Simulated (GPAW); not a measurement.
# Bands by layer and vacuum level of monolayer H-NiS2

How far below the vacuum do the levels of monolayer H-NiS2 lie, and where along the normal do they sit?

Calculated with GPAW 26.7.0; DFT, PBEsol, PAW datasets of GPAW, plane waves, scalar-relativistic.

## Step 1: The structure

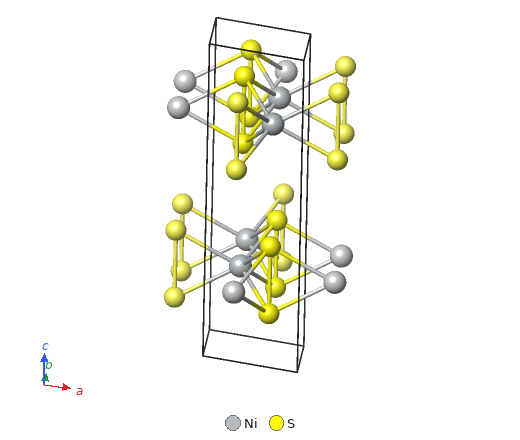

The cell as given, slightly off an axis (nickel light grey, sulfur yellow). 1×2×1 cells are drawn. Some periodic images of atoms are drawn too.

Structure file:

```cif
data_structure
_symmetry_space_group_name_H-M 'P 1'
_symmetry_Int_Tables_number 1
_cell_length_a 3.5163
_cell_length_b 3.5163
_cell_length_c 9.9846
_cell_angle_alpha 90.000
_cell_angle_beta 90.000
_cell_angle_gamma 120.000
_cell_volume 106.91
loop_
_atom_site_label
_atom_site_type_symbol
_atom_site_fract_x
_atom_site_fract_y
_atom_site_fract_z
_atom_site_occupancy
Ni1 Ni 0.33333 0.66667 0.25000 1
Ni2 Ni 0.66667 0.33333 0.75000 1
S3 S 0.66667 0.33333 0.35734 1
S4 S 0.66667 0.33333 0.14266 1
S5 S 0.33333 0.66667 0.85734 1
S6 S 0.33333 0.66667 0.64266 1
```

## Step 2: The crystal that the slab is cut from

The crystal itself, as given and without relaxation, is the reference for what the surface changes.

Input file run.py:

```python
import json
import numpy as np
from ase import Atoms
from ase.parallel import paropen
from gpaw import GPAW, PW, FermiDirac, Mixer, MixerDif, setup_paths

setup_paths.insert(0, '.')
atoms = Atoms(['Ni', 'Ni', 'S', 'S', 'S', 'S'],
              cell=[[3.516258, 0.0, 0.0], [-1.758129, 3.045169, 0.0], [0.0, 0.0, 9.984633]],
              scaled_positions=[[0.333333, 0.666667, 0.25], [0.666667, 0.333333, 0.75], [0.666667, 0.333333, 0.357337], [0.666667, 0.333333, 0.142663], [0.333333, 0.666667, 0.857337], [0.333333, 0.666667, 0.642663]],
              pbc=(True, True, True),
              magmoms=[1.0, 1.0, 0.0, 0.0, 0.0, 0.0])
params = dict(mode=PW(420),
              xc='PBEsol',
              kpts={'size': (6, 6, 4), 'gamma': True},
              occupations=FermiDirac(0.05),
              nbands=-4,
              maxiter=200,
              txt='gs.txt',
              mixer=MixerDif(0.05, 8, 80))
atoms.calc = calc = GPAW(**params)
atoms.get_potential_energy()
ef = calc.get_fermi_level()
nk, ns = len(calc.get_ibz_k_points()), calc.get_number_of_spins()
out = dict(free=atoms.get_potential_energy(force_consistent=True), ef=ef, nel=calc.get_number_of_electrons(), cell=atoms.cell[:], frac=atoms.get_scaled_positions(wrap=False),
           eig=[[calc.get_eigenvalues(k, s) for k in range(nk)] for s in range(ns)], forces=atoms.get_forces(apply_constraint=False), moments=atoms.get_magnetic_moments())
with paropen('out.json', 'w') as f:
    json.dump(out, f, default=lambda a: a.tolist())
```

Started as:

```
gpaw-setup -f PBEsol Ni > setup.log
gpaw-setup -f PBEsol S > setup.log
OMP_NUM_THREADS=1 mpirun -n 4 gpaw python run.py > run.log
```

Numbers of over 12 decimals in the logs are rounded to 6 here.

Output:

```text
__  _  _
 | _ |_)|_||  |
 |__||  | ||/\| - 26.7.0

units:  Angstrom and eV
cores:  4
OpenMP: True

Versions:

Paths:

Git-hashes:

OMP_NUM_THREADS: 1

Environment variables:
  GPAW_CPUPY:          False
  GPAW_DEBUG:          False
  GPAW_MPI_BACKEND:    cgpaw
  GPAW_MPI_OPTIONS:    None
  GPAW_NO_C_EXTENSION: False
  GPAW_NO_GPU_MPI:     False
  GPAW_TRACE:          False
  GPAW_USE_GPUS:       False

Input parameters:
  mode=PW(ecut=420.0),
  kpts=MonkhorstPack(size=(6, 6, 4), gamma=True),
  maxiter=200,
  mixer=Pulay(name='pulay', nmaxold=8, beta=0.05, weight=80, sigma=0.015, g_ss=None),
  nbands=-4,
  occupations=Occupations(name='fermi-dirac', width=0.05, fixmagmom=False),
  xc=XC(name='PBEsol')

Diagonalizing LCAO Hamiltonian
Converting LCAO to pw mode

        S

        S  Ni

        Ni S

           S

Atoms  # Å, Bohr magnetons
|   | symbol |         x |        y |        z |    initial magnetic moments |
|---|--------|-----------|----------|----------|-----------------------------|
| 0 |     Ni | -0.000002 | 2.030114 | 2.496158 | ( 0.0000,  0.0000,  1.0000) |
| 1 |     Ni |  1.758131 | 1.015055 | 7.488475 | ( 0.0000,  0.0000,  1.0000) |
| 2 |      S |  1.758131 | 1.015055 | 3.567879 | ( 0.0000,  0.0000,  0.0000) |
| 3 |      S |  1.758131 | 1.015055 | 1.424438 | ( 0.0000,  0.0000,  0.0000) |
| 4 |      S | -0.000002 | 2.030114 | 8.560195 | ( 0.0000,  0.0000,  0.0000) |
| 5 |      S | -0.000002 | 2.030114 | 6.416754 | ( 0.0000,  0.0000,  0.0000) |

Unit cell  # Å
| periodic |         x |        y |        z |  lengths |     angles |
|----------|-----------|----------|----------|----------|------------|
|      yes |  3.516258 | 0.000000 | 0.000000 | 3.516258 |  90.000000 |
|      yes | -1.758129 | 3.045169 | 0.000000 | 3.516258 |  90.000000 |
|      yes |  0.000000 | 0.000000 | 9.984633 | 9.984633 | 119.999998 |

Number of symmetries: 2
Symmetry operations  # r_c * U_cc + t_c -> r_c
|   | kind |            matrix            |
|---|------|------------------------------|
| 0 |  E   |  1, 0, 0,  0, 1, 0,  0, 0, 1 |
| 1 |  i   | -1, 0, 0,  0,-1, 0,  0, 0,-1 |

BZ-sampling:
  Number of BZ points: 144
  Number of IBZ points: 76

  Monkhorst-Pack size: [6, 6, 4]
  Monkhorst-Pack shift: [0.083333, 0.083333, 0.125]

K-points  # in reciprocal-cell coordinates
|     |                                coordinates |     weight |
|-----|--------------------------------------------|------------|
|   0 | (  0.00000000,   0.00000000,   0.00000000) | 0.00694444 |
|   1 | (  0.00000000,   0.00000000,   0.25000000) | 0.01388889 |
|   2 | (  0.00000000,   0.00000000,   0.50000000) | 0.00694444 |
|   3 | (  0.00000000,   0.16666667,  -0.25000000) | 0.01388889 |
|   4 | (  0.00000000,   0.16666667,   0.00000000) | 0.01388889 |
|   5 | (  0.00000000,   0.16666667,   0.25000000) | 0.01388889 |
|   6 | (  0.00000000,   0.16666667,   0.50000000) | 0.01388889 |
|   7 | (  0.00000000,   0.33333333,  -0.25000000) | 0.01388889 |
|   8 | (  0.00000000,   0.33333333,   0.00000000) | 0.01388889 |
|   9 | (  0.00000000,   0.33333333,   0.25000000) | 0.01388889 |
| ... |                                            |            |
|  75 | (  0.50000000,   0.50000000,   0.50000000) | 0.00694444 |

Plane wave coefficients: 2112
Cutoff: 420.0 eV

Spin-components: 2 (collinear spins)
Bands:           33
Projectors:      32
Spin-degeneracy: 1
Datatype:        complex128

  Storage: CPU
  Wave functions: 167_815_296 bytes (41_953_824 per core)
  Projectors: 66_109_056 bytes (16_527_264 per core)

Parallelization:
  kpt:    4
  domain: 1
  band:   1

Density:
  Valence electrons: 56.0
  Components: 2
  Grid points: [18 18 48]
  Charge: 0.0  # |e|

Potential:
  Grid points: [18 18 48]

species:
  Ni:
    name:    Nickel
    Z:       28.0
    valence: 16
    core:    12
    charge:  0.0  # [|e|]
    compensation charges:
      type: gauss
      rc: 0.36  # [Å]
      lmax: 2
    cutoffs:
      filter: 2.14  # [Å]
      core: 1.98  # [Å]
    projectors
    | kind |    occ | energy [eV] | rcut [Å] |
    |------|--------|-------------|----------|
    |   4s |  2.000 |      -5.661 |    1.164 |
    |   3p |  6.000 |     -71.261 |    1.207 |
    |   4p |  0.000 |      -1.193 |    1.207 |
    |   3d |  8.000 |      -8.901 |    1.138 |
    |    s |        |      21.550 |    1.164 |
    |    d |        |      18.310 |    1.138 |

    Using partial waves for Ni as LCAO basis

  S:
    name:    Sulfur
    Z:       16.0
    valence: 6
    core:    10
    charge:  0.0  # [|e|]
    compensation charges:
      type: gauss
      rc: 0.24  # [Å]
      lmax: 2
    cutoffs:
      filter: 1.77  # [Å]
      core: 1.66  # [Å]
    projectors
    | kind |    occ | energy [eV] | rcut [Å] |
    |------|--------|-------------|----------|
    |   3s |  2.000 |     -17.192 |    0.974 |
    |   3p |  4.000 |      -6.978 |    0.979 |
    |    s |        |      10.020 |    0.974 |
    |    p |        |      20.234 |    0.979 |
    |    d |        |       0.000 |    0.900 |

    Using partial waves for S as LCAO basis

Reference energy: -126025.974979  # eV

eigensolver:
  PPCG
  Converge bands: occupied
  niter=2

density mixing:
  Pulay-Mixer
  Linear mixing parameters: 0.05
  Old densities: 8
  Fourier metric: weight=80, sigma=0.015

occupation numbers:
  Fermi-Dirac:
    width: 0.0500  # eV

poisson solver:
  ecut: 3360.0  # eV

xc functional:
  name: PBEsol with 2 nearest neighbor stencil

Initialization done in: 3.402 s

convergence criteria:
- Maximum [total energy] change in last 3 cyles: 0.0005 eV / valence electron
- Maximum integral of absolute [dens]ity change: 0.0001 electrons / valence electron
- Maximum integral of absolute [eigenst]ate change: 4e-08 eV^2 / valence electron
maximum number of iterations: 200

SCF iterations
|iter     |     time |      energy | eigst |  dens |  magmom |
|---------|----------|-------------|-------|-------|---------|
|iter:   1|       0s |  -36.042173 | +0.50 |       |  +2.0008|
|iter:   2|       5s |  -34.632291 | -0.85 | -0.96 |  +1.9135|
|iter:   3|       9s |  -33.835329 | -0.97 | -1.06 |  +1.6897|
|iter:   4|      13s |  -33.807570 | -1.69 | -1.25 |  +1.6189|
|iter:   5|      18s |  -33.962189 | -1.18 | -1.26 |  +0.6528|
|iter:   6|      22s |  -33.852958 | -2.35 | -1.54 |  +0.6178|
|iter:   7|      26s |  -33.874739 | -2.31 | -1.70 |  +0.2404|
|iter:   8|      30s |  -33.860537c| -3.39 | -1.89 |  +0.2396|
|iter:   9|      35s |  -33.864088c| -3.60 | -1.99 |  +0.1320|
|iter:  10|      39s |  -33.862123c| -3.18 | -2.17 |  +0.0519|
|iter:  11|      44s |  -33.863327c| -4.10 | -2.60 |  +0.0316|
|iter:  12|      48s |  -33.863700c| -4.19 | -2.65 |  +0.0038|
|iter:  13|      53s |  -33.863754c| -5.14 | -3.17 |  +0.0034|
|iter:  14|      57s |  -33.863769c| -5.44 | -3.14 |  +0.0016|
|iter:  15|      62s |  -33.863783c| -6.17 | -3.50 |  +0.0024|
|iter:  16|      66s |  -33.863787c| -7.37 | -3.77 |  +0.0017|
|iter:  17|      70s |  -33.863792c| -6.74 | -3.88 |  +0.0008|
|iter:  18|      75s |  -33.863792c| -7.82c| -4.30c|  +0.0008|

Converged in 18 steps
SCF loop duration: 78.568 s (4.365 s/step)
Energy contributions relative to reference atoms: (reference = -126025.974979)

Energy contributions:
  Kinetic:          27.372001
  Coulomb:         -22.181367
  Zero:              0.345821
  External:          0.000000
  Xc:              -39.389847
  Entropy:          -0.020801
  Spinorbit:         0.000000
  ----------------------------
  Free energy:     -33.874192
  Extrapolated:    -33.863792

dipole moment: (0.000002, 0.000003, 0.000009)  # |e|*Ang

Total magnetic moment: (0.000000, 0.000000, 0.000787)

Local magnetic moments
|        x |        y |        z |
|----------|----------|----------|
| 0.000000 | 0.000000 | 0.000032 |  # Ni   0
| 0.000000 | 0.000000 | 0.000032 |  # Ni   1
| 0.000000 | 0.000000 | 0.000076 |  # S    2
| 0.000000 | 0.000000 | 0.000076 |  # S    3
| 0.000000 | 0.000000 | 0.000076 |  # S    4
| 0.000000 | 0.000000 | 0.000076 |  # S    5

Fermi level: 6.236
Eigenvalues  # (at kpt = [0.000, 0.000, 0.000])
| band index |      eig [eV] | occ [0-1] |      eig [eV] | occ [0-1] |
|------------|---------------|-----------|---------------|-----------|
|          0 |       -58.061 |     1.000 |       -58.061 |     1.000 |
|        ... |               |           |               |           |
|         15 |         0.988 |     1.000 |         0.988 |     1.000 |
|         16 |         2.822 |     1.000 |         2.822 |     1.000 |
|         17 |         2.822 |     1.000 |         2.823 |     1.000 |
|         18 |         2.911 |     1.000 |         2.911 |     1.000 |
|         19 |         2.911 |     1.000 |         2.911 |     1.000 |
|         20 |         4.537 |     1.000 |         4.537 |     1.000 |
|         21 |         4.674 |     1.000 |         4.674 |     1.000 |
|         22 |         5.609 |     1.000 |         5.608 |     1.000 |
|         23 |         6.251 |     0.425 |         6.251 |     0.425 |
|         24 |         6.251 |     0.424 |         6.252 |     0.424 |
|         25 |         6.421 |     0.024 |         6.422 |     0.024 |
|         26 |         6.422 |     0.024 |         6.422 |     0.024 |
|         27 |         6.430 |     0.020 |         6.430 |     0.020 |
|         28 |         6.430 |     0.020 |         6.430 |     0.020 |
|         29 |         6.575 |     0.001 |         6.576 |     0.001 |
|         30 |         6.575 |     0.001 |         6.576 |     0.001 |
|        ... |               |           |               |           |
|         32 |         8.531 |     0.000 |         8.531 |     0.000 |

No gap
No difference between direct/indirect transitions

Forces  # eV/Ang
|        x |        y |        z |
|----------|----------|----------|
|  0.00002 |  0.00002 | -0.00000 |  # Ni   0
| -0.00002 | -0.00002 |  0.00000 |  # Ni   1
| -0.00001 | -0.00002 |  0.06058 |  # S    2
| -0.00001 | -0.00002 | -0.06058 |  # S    3
|  0.00001 |  0.00002 |  0.06058 |  # S    4
|  0.00001 |  0.00002 | -0.06058 |  # S    5

Force computation time: 0.348  # s
```

Elapsed: 84 s, on 4 MPI ranks of Arm Neoverse V2, shared host.

This step gave:

- free energy: -33.87 eV
- Fermi energy: 6.236 eV

The starting moments died away, so the state found is non-magnetic.

(Part 1 of 4 ends here.)

[Logs are printed without paths, hosts, clocks, repeated set-up lines and the standing remarks that a program may print on its own settings, such as how far it seeks lower states.]

[Hosts, paths, dates, database ids (printed as entryN), source tags and the programs' standing remarks are cut or masked in the printed files.]

[Maps of the electrostatic potential energy from the unnamed code leave out the sawtooth potential of an applied field or a dipole correction, so their vacuum need not be flat; work functions include it.]
